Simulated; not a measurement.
# SbF₃: a spread of methods and bases, part 2 of 2

Gaussian basis; the settings change from run to run. Earlier steps stand in the parts before.

**7. CCSD/STO-3G**

Set apart from the defaults: charge -1, multiplicity 2, coordinates scaled by 1.05, a point charge of 2.00 e beside it, correlated electrons set to all.

File in.yaml:

```yaml
crystal:
  periodic: [false, false, false]
  atoms:
    - {symbol: F, position_ang: [-1.597077, -0.372375, 0.412743]}
    - {symbol: Sb, position_ang: [0.146674, 0.562172, 0.506981]}
    - {symbol: F, position_ang: [1.223352, -1.100250, 0.506985]}
    - {symbol: F, position_ang: [0.285326, 0.847139, -1.448127]}
basis:
  gaussian: {orbitals: STO-3G, point_charges: [{charge: 2.00, position_ang: [5.329, 0.417, 0.086]}]}
total_charge: -1
magnetization: {spin_polarized: true, initial_magnetization: 1}
hamiltonian: {xc: {name: HF}}
correlation: {method: ccsd, electrons: all}
```

Started as:

```console
> dft run in.yaml --threads 2 --pin off --events-out ev --progress --plain --max-ram 22528MiB --backend cpu
```

Log:

```text
Functional definition: HF
  name "HF"
  cite "Fock, Z. Phys. 61, 126 (1930) doi:10.1007/BF01340294"
  parent pbe
  exchange = exact_x
  correlation = 0
491 factors; integrals over basis functions are off by at most 3.8e-5 eV
mean field evaluation 1: about -178106.9083 eV, gradient 9.9e0 eV
mean field evaluation 2: about -178107.1722 eV, gradient 1.0e1 eV
mean field evaluation 4: about -178108.7415 eV, gradient 1.5e0 eV
mean field evaluation 8: about -178108.8440 eV, gradient 1.1e-1 eV
mean field evaluation 16: about -178108.8408 eV, gradient 1.4e-2 eV
mean field evaluation 32: about -178108.5299 eV, gradient 3.0e-1 eV
mean field evaluation 64: about -178108.8460 eV, gradient 2.9e-6 eV
mean field evaluation 96: about -178108.6953 eV, gradient 5.6e-1 eV
mean field evaluation 128: about -178108.7425 eV, gradient 1.2e-1 eV
mean field evaluation 160: about -178108.7401 eV, gradient 1.1e-1 eV
mean field evaluation 192: about -178106.0281 eV, gradient 1.3e-3 eV
mean field evaluation 224: about -178108.7430 eV, gradient 8.2e-1 eV
mean field evaluation 256: about -178108.7436 eV, gradient 1.2e-1 eV
mean field evaluation 288: about -178106.0281 eV, gradient 6.0e-4 eV
mean field -178108.84602363 eV, -6545.3793648565 hartree, gradient 2.2e-6 eV, S^2 0.797766; 8 other end points of the search recorded, 0 dependent functions left out
determinant -178108.84602363 eV, -6545.3793648565 hartree, with singles and doubles -178111.06174677 eV, -6545.4607911800 hartree
determinant -178108.84559143 eV, -6545.3793489734 hartree, with singles and doubles -178111.07517287 eV, -6545.4612845800 hartree
determinant -178108.84022995 eV, -6545.3791519427 hartree, with singles and doubles -178111.08955719 eV, -6545.4618131941 hartree
determinant -178106.02806954 eV, -6545.2758069538 hartree, with singles and doubles -178108.70963330 eV, -6545.3743526044 hartree
determinant -178108.84602363 eV, -6545.3793648565 hartree, with singles and doubles -178111.08885801 eV, -6545.4617874997 hartree
determinant -178108.84559143 eV, -6545.3793489734 hartree, with singles and doubles -178111.08884532 eV, -6545.4617870333 hartree
determinant -178108.84022995 eV, -6545.3791519427 hartree, with singles and doubles -178111.09403726 eV, -6545.4619778337 hartree
reference -178108.84022995 eV, -6545.3791519427 hartree; 40, 39 occupied and 2, 3 virtual orbitals, 491 factors
second order -1.57256414 eV of doubles, -0.00000000 eV of singles
cycle   1  -2.25380845 eV  change   -1.1e-6 eV  update   4.1e-6
Total energy: -178111.09403840 eV, -6545.4619778756 hartree
```

It took 38 s on 2 threads of AMD EPYC 7R13, shared host; peak memory 0.36 GiB.

⟨S²⟩ 0.827, T1 0.014.

**8. CCSD(T)/def2-SVP**

This run has correlated electrons set to all.

File in.yaml:

```yaml
crystal:
  periodic: [false, false, false]
  atoms:
    - {symbol: F, position_ang: [-1.521026, -0.354643, 0.393088]}
    - {symbol: Sb, position_ang: [0.139690, 0.535402, 0.482839]}
    - {symbol: F, position_ang: [1.165097, -1.047857, 0.482842]}
    - {symbol: F, position_ang: [0.271739, 0.806799, -1.379169]}
basis:
  gaussian: {orbitals: def2-SVP}
hamiltonian: {xc: {name: HF}}
correlation: {method: ccsd_t, electrons: all}
```

Launched as before.

Log:

```text
Functional definition: HF
  name "HF"
  cite "Fock, Z. Phys. 61, 126 (1930) doi:10.1007/BF01340294"
  parent pbe
  exchange = exact_x
  correlation = 0
712 factors; integrals over basis functions are off by at most 1.8e-4 eV
mean field evaluation 1: about -14619.3907 eV, gradient 4.4e1 eV
mean field evaluation 2: about -14619.5117 eV, gradient 4.5e1 eV
mean field evaluation 4: about -14623.1126 eV, gradient 1.8e0 eV
mean field evaluation 8: about -14623.1497 eV, gradient 1.6e-1 eV
mean field evaluation 16: about -14621.5242 eV, gradient 3.1e1 eV
mean field -14623.14991379 eV, -537.3908474047 hartree, gradient 1.5e-6 eV, S^2 0.000000; 0 other end points of the search recorded, 0 dependent functions left out
reference -14623.14991379 eV, -537.3908474047 hartree; 25, 25 occupied and 43, 43 virtual orbitals, 712 factors
second order -18.93996663 eV of doubles, -0.00000000 eV of singles
cycle   1  -18.54856187 eV  change    3.9e-1 eV  update   1.2e-1
cycle   2  -18.97863749 eV  change   -4.3e-1 eV  update   3.9e-2
cycle   3  -19.10167147 eV  change   -1.2e-1 eV  update   2.0e-2
cycle   4  -19.09454326 eV  change    7.1e-3 eV  update   4.8e-3
cycle   5  -19.08946790 eV  change    5.1e-3 eV  update   2.1e-3
cycle   6  -19.09021714 eV  change   -7.5e-4 eV  update   6.3e-4
cycle   7  -19.09019631 eV  change    2.1e-5 eV  update   2.1e-4
cycle   8  -19.09005584 eV  change    1.4e-4 eV  update   6.5e-5
cycle   9  -19.09006664 eV  change   -1.1e-5 eV  update   2.4e-5
perturbative correction -0.35439427 eV, -0.0130237493 hartree
Total energy: -14642.59437470 eV, -538.1054181633 hartree
```

Wall time 3 s (2 threads of AMD EPYC 7R13, shared host).

T1 0.012.

**9. PBE-QIDH/def2-TZVPD**

Set apart from the defaults: a point charge of 1.00 e beside it.

in.yaml, as its differences from that of step 8:

```diff
@@ -8,4 +8,4 @@
 basis:
-  gaussian: {orbitals: def2-SVP}
-hamiltonian: {xc: {name: HF}}
-correlation: {method: ccsd_t, electrons: all}
+  gaussian: {orbitals: def2-TZVPD, point_charges: [{charge: 1.00, position_ang: [3.899, -0.524, 0.504]}]}
+hamiltonian: {xc: {name: PBE-QIDH}}
+output: {forces: true}
```

Same command.

Log:

```text
Functional definition: PBE-QIDH
  name "PBE-QIDH"
  cite "Brémond, Sancho-García, Pérez-Jiménez & Adamo, J. Chem. Phys. 141, 031101 (2014) doi:10.1063/1.4890314"
  cite "Perdew, Burke & Ernzerhof, Phys. Rev. Lett. 77, 3865 (1996) doi:10.1103/PhysRevLett.77.3865"
  parameter a = 3^(-1/3)
  parameter c = 1/3
  exchange = (1 - a)*pbe_x + a*exact_x
  correlation = (1 - c)*pbe_c + c*(mp2_os + mp2_ss)
1279 factors; integrals over basis functions are off by at most 9.2e-4 eV
mean field evaluation 1: about -14665.5308 eV, gradient 5.3e1 eV
mean field evaluation 2: about -14665.5835 eV, gradient 5.3e1 eV
mean field evaluation 4: about -14670.0630 eV, gradient 1.7e0 eV
mean field evaluation 8: about -14670.0881 eV, gradient 3.1e-1 eV
mean field evaluation 16: about -14670.0883 eV, gradient 2.1e-4 eV
mean field -14670.08833842 eV, -539.1158026941 hartree, gradient 4.0e-6 eV, S^2 0.000000; 0 other end points of the search recorded, 0 dependent functions left out
7 core orbitals not correlated: weight in the atoms' cores, before any rotation towards them, 1.000 or more for the frozen orbitals, at most 0.000 for the correlated occupied ones
reference -14670.08835721 eV, -539.1158033843 hartree; 18, 18 occupied and 151, 151 virtual orbitals, 1279 factors
second order -33.47109078 eV of doubles, -0.00000000 eV of singles
the calculation of the forces begins
Total energy: -14681.24538746 eV, -539.5258166838 hartree
Atom 0 at    -1.521026    -0.354643     0.393088 Å, force     0.913195     0.403981     0.072769 eV/Å
Atom 1 at     0.139690     0.535402     0.482839 Å, force    -1.806517     0.377548    -0.535432 eV/Å
Atom 2 at     1.165097    -1.047857     0.482842 Å, force     1.104280    -0.300404    -0.076359 eV/Å
Atom 3 at     0.271739     0.806799    -1.379169 Å, force     0.165034    -0.184602     0.613248 eV/Å
Dipole moment:    -0.232790     0.666499     0.489488 e Å
```

Wall time 13 s (2 threads of AMD EPYC 7R13, shared host); peak memory 0.64 GiB.

Largest force 1.922 eV/Å, dipole 4.13 D.

**10. wPBEh/def2-TZVPD**

This run has atoms shaken by 0.15 Å.

File in.yaml:

```yaml
crystal:
  periodic: [false, false, false]
  atoms:
    - {symbol: F, position_ang: [-1.384263, -0.466718, 0.369880]}
    - {symbol: Sb, position_ang: [-0.011024, 0.673094, 0.459010]}
    - {symbol: F, position_ang: [0.944521, -0.806615, 0.685628]}
    - {symbol: F, position_ang: [0.336462, 1.070109, -1.473135]}
basis:
  gaussian: {orbitals: def2-TZVPD}
hamiltonian: {xc: {name: wPBEh}}
output: {forces: true}
```

The command is unchanged.

Log:

```text
Functional definition: wPBEh
  name "wPBEh"
  cite "Heyd, Scuseria & Ernzerhof, J. Chem. Phys. 118, 8207 (2003) doi:10.1063/1.1564060"
  cite "Krukau, Vydrov, Izmaylov & Scuseria, J. Chem. Phys. 125, 224106 (2006) doi:10.1063/1.2404663"
  cite "Heyd & Scuseria, J. Chem. Phys. 120, 7274 (2004) doi:10.1063/1.1668634"
  cite "Ernzerhof & Perdew, J. Chem. Phys. 109, 3313 (1998) doi:10.1063/1.476928"
  cite "Perdew, Burke & Ernzerhof, Phys. Rev. Lett. 77, 3865 (1996) doi:10.1103/PhysRevLett.77.3865"
  parent pbe
  parameter a = 0.25
  parameter omega = 0.11/bohr
  exchange = wpbe_x - a*pbe_x_sr(omega) + a*exact_x_sr(omega)
  correlation = pbe_c
1074 factors; their error is unknown
58 factors; integrals over basis functions are off by at most 1.2e-5 eV
mean field evaluation 1: about -14681.4176 eV, gradient 6.3e1 eV
mean field evaluation 2: about -14658.8566 eV, gradient 1.4e2 eV
mean field evaluation 4: about -14687.2175 eV, gradient 8.3e0 eV
mean field evaluation 8: about -14687.4861 eV, gradient 4.8e-1 eV
mean field evaluation 16: about -14687.4863 eV, gradient 4.5e-5 eV
mean field -14687.48631164 eV, -539.7551664171 hartree, gradient 4.5e-5 eV, S^2 0.000000; 0 other end points of the search recorded, 0 dependent functions left out
the calculation of the forces begins
reference -14687.48637015 eV, -539.7551685673 hartree; 25, 25 occupied and 151, 151 virtual orbitals, 1074 factors
Total energy: -14687.48637015 eV, -539.7551685673 hartree
Atom 0 at    -1.384263    -0.466718     0.369880 Å, force    -3.262579    -1.726188    -0.552866 eV/Å
Atom 1 at    -0.011024     0.673094     0.459010 Å, force     0.730083     5.383756    -1.428087 eV/Å
Atom 2 at     0.944521    -0.806615     0.685628 Å, force     2.896371    -2.978393     0.333276 eV/Å
Atom 3 at     0.336462     1.070109    -1.473135 Å, force    -0.363875    -0.679175     1.647677 eV/Å
Dipole moment:    -0.010768     0.438205     0.564208 e Å
```

It took 3.7 s on 2 threads of AMD EPYC 7R13, shared host; peak memory 0.43 GiB.

Largest force 5.618 eV/Å, dipole 3.43 D.

**11. All runs side by side**

| level | charge | multiplicity | geometry | functions | energy (eV) | time |
| --- | --- | --- | --- | --- | --- | --- |
| B3LYP/def2-mTZVPP | -1 | 2 | relaxed | 108 | -14696.294 | 49 s |
| RPA/def2-TZVPP | 1 | 2 | relaxed | 143 | -14662.062 | 36 s |
| SPW92/def2-TZVP | 0 | 1 | shaken | 143 | -14632.002 | 1.4 s |
| B3LYP5/def2-SVPD | 1 | 2 | relaxed | 101 | -14669.405 | 9 s |
| PBEsol/STO-3G | 0 | 1 | scaled | 42 | -178074.804 | 0.75 s |
| CCSD/STO-3G | -1 | 2 | scaled, point charge | 42 | -178111.094 | 38 s |
| CCSD(T)/def2-SVP | 0 | 1 | relaxed | 68 | -14642.594 | 3 s |
| PBE-QIDH/def2-TZVPD | 0 | 1 | relaxed, point charge | 176 | -14681.245 | 13 s |
| wPBEh/def2-TZVPD | 0 | 1 | shaken | 176 | -14687.486 | 3.7 s |

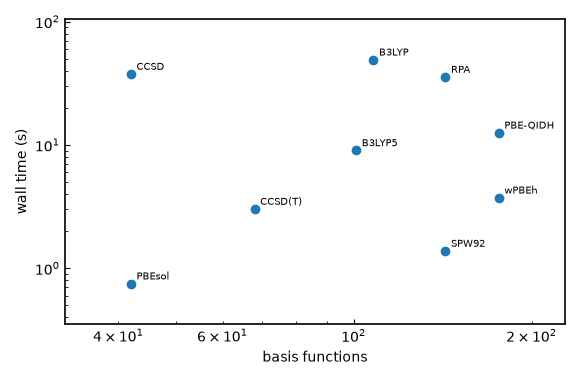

Wall time against the number of basis functions (shared host).

**12. Outcome**

What follows sums up all 2 parts.

```
quantity                    value
    runs                        9
quickest    PBEsol/STO-3G, 0.75 s
 slowest  B3LYP/def2-mTZVPP, 49 s
```

In words: The runs differ in state or geometry as well as level, so their energies can't be set against each other. Run time spans a factor of 65, from PBEsol/STO-3G to B3LYP/def2-mTZVPP. The jobs differ in tasks and options as well as level.
